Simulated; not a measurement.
Geometry relaxation, with input and output: C₉H (part 1 of 5)

System: C₉H (slab, 10 atoms in the cell).
Method: DFT PBEsol, scalar-relativistic, plane waves, PAW, spin-polarised.

The structure derives from an entry of the Crystallography Open Database. The input holds or restrains some coordinates. Forces given for the steps count only the free coordinates. It belongs to a series of runs on one base structure; here: CH put at a hollow C-C site.

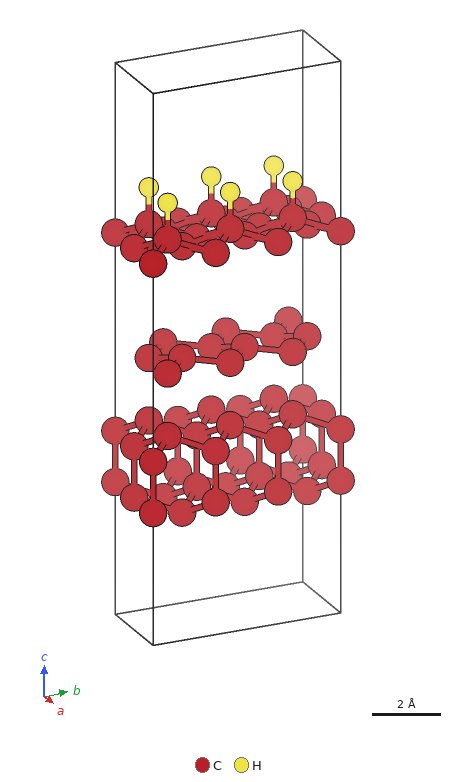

**Figure 1.** The input geometry (ball-and-stick view of the 2 × 3 repeat of the cell, with the vacuum cut short, seen slightly off an axis). An atom can appear more than once, as a periodic image. Near neighbours in the periodic cell (some may lie outside the picture): C has 3 C at 1.47 to 1.54 Å; C has 4 C at 1.54 Å; C has 6 C at 1.45 to 1.52 Å; C has 6 C at 1.52 Å and 1 H at 1.10 Å; H has 1 C at 1.10 Å.

The input
```yaml
crystal:
  lattice:
    - [2.5129226041, 0.0, 0.0]
    - [-1.2564613021, 2.1762548129, 0.0]
    - [0.0, 0.0, 26.7683263218]
  atoms:
    - { symbol: C, position: [0.3333333333, 0.6666666667, 0.3175394642] }
    - { symbol: C, position: [0.0, 0.0, 0.3367019689] }
    - { symbol: C, position: [0.0, 0.0, 0.394189483] }
    - { symbol: C, position: [0.6666666667, 0.3333333333, 0.4133519877] }
    - { symbol: C, position: [0.6666666667, 0.3333333333, 0.4833106295] }
    - { symbol: C, position: [0.3333333333, 0.6666666667, 0.4910615016] }
    - { symbol: C, position: [0.3333333333, 0.6666666667, 0.6162635695] }
    - { symbol: C, position: [0.0, 0.0, 0.6163452149] }
    - { symbol: C, position: [0.6666666667, 0.3333333333, 0.6335297036], spin: 1.0 }
    - { symbol: H, position: [0.6666666667, 0.3333333333, 0.674623046] }
basis:
  ecutwfc: 420
kpoints:
  mp_grid: { grid: [12, 12, 1] }
hamiltonian:
  xc: pbesol
scf:
  occupations: { method: gaussian, width: 0.05 }
output:
  forces: true
  eigenvalues: true
  populations: true
  write_density: true
  write_potential: true
  elf: true
  volumetric_format: npy
magnetization:
  spin_polarized: true
relax:
  adjacent_minimum: "off"
  f_tol: 0.03
  max_steps: 70
  constraints: [{ sites: [0, 1, 2, 3] }]
efield:
  axis: 3
  dipole_correction: true
  ramp_width: 0.04
```

Machine: 2 threads of Intel Xeon @ 2.90GHz (Ice Lake), 16 GiB of memory available, shared host.

Command:
```bash
dft run input.yaml --threads 2 --pin off --max-ram 5120MiB --backend cpu --events-out ev --progress --plain --runs-dir out
```

What the program printed
```
Engine: dft, x86_64-unknown-linux-gnu
Pseudopotentials: kind: paw
Pseudopotential: C, paw, valence charge 4, recommended cutoff 420 eV (normal), C.paw
Pseudopotential: H, paw, valence charge 1, recommended cutoff 420 eV (normal), H.paw
Functional definition: PBEsol
  exchange = pbesol_x
  correlation = pbesol_c
Crystal: 10 atoms, lattice volume = 146.390 Å³
Basis set: ecut = 420 eV, 2867 PW (Γ), exchange–correlation on 36×36×360 points (8 copies of the dense FFT grid, shifted against one another)
Bands: 29, of which v1, the nominal top of the filled ones, is band 19 counted from 1 (18 counted from 0)
Symmetry: 6 space group operations
k-points: 19 of 144 (time reversal used)
Non-local potential: C, projectors of the file, l = 0: 2, l = 1: 2, l = 2: 1
Non-local potential: H, projectors of the file, l = 0: 2, l = 1: 1
PAW form: soft (Blöchl's): semilocal exchange-correlation on the pseudo side does not see the compensation charge
PAW frozen core: C, regenerated for the run's functional, and the local potential with it (the file was generated under x = pbe(κ = 0.804, μ = 0.2195149727645171), c = pbe(β = 0.06672455060314922))
PAW one-centre angular grid: C, 110 points (default); XC on 64 Gauss nodes
PAW one-centre angular grid: H, 110 points (default); XC on 64 Gauss nodes
Starting moments: Σ|m| = 1 μB on 1 of 10 sites
Initial wavefunctions: pseudopotential atomic-orbital guess
Functional: x = pbesol(κ = 0.804, μ = 0.12345679012345678), c = pbesol(β = 0.046)
```

Run time: the PBEsol relaxation behind this (10 atoms in its input) took 7.3 min on 2 threads of Intel Xeon Platinum 8375C (Ice Lake). The machine was shared, so the time is rough. The program was a development build.
